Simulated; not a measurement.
# Atoms in SrTiO₃

SrTiO₃, cubic, space group Pm3̄m (No. 221); a = 3.916 Å. This is the relaxed structure, by PBE with D4 dispersion.

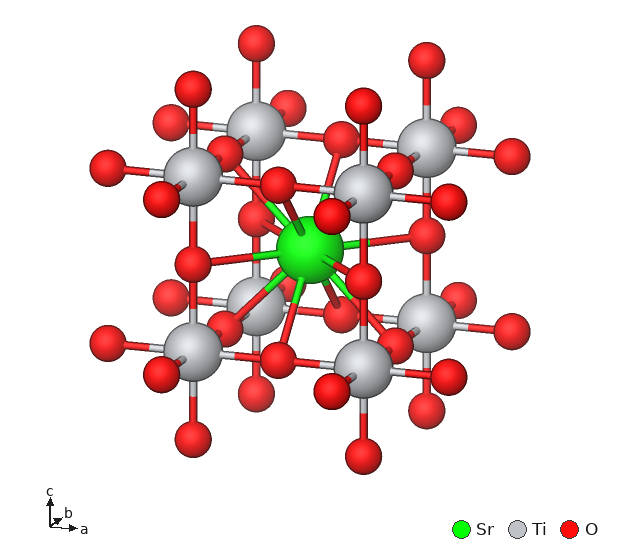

Atoms beyond the cell are drawn where they complete the neighbours of those inside.

Each Sr has twelve O neighbours, 2.77 Å away, at the corners of a regular cuboctahedron. Around each Ti lie six O, at the corners of a regular octahedron, 1.96 Å away. The SrO₁₂ cuboctahedra share faces and corners with one another. The TiO₆ octahedra share corners with one another. Each O is bound to four Sr and two Ti. The bonds link all atoms into one three-dimensional net.

With 1 formula unit in a cell of 60.0 Å³ the density is 5.08 g/cm³. The relaxed cell's volume is 1.3 % larger than the measured one.

Measured cost: 4.3 s on 4 threads of Arm Neoverse V1, shared host (cell relaxation, PBE-D4, SrTiO3, 5 atoms, k-mesh 7×7×7, cutoff 420 eV).
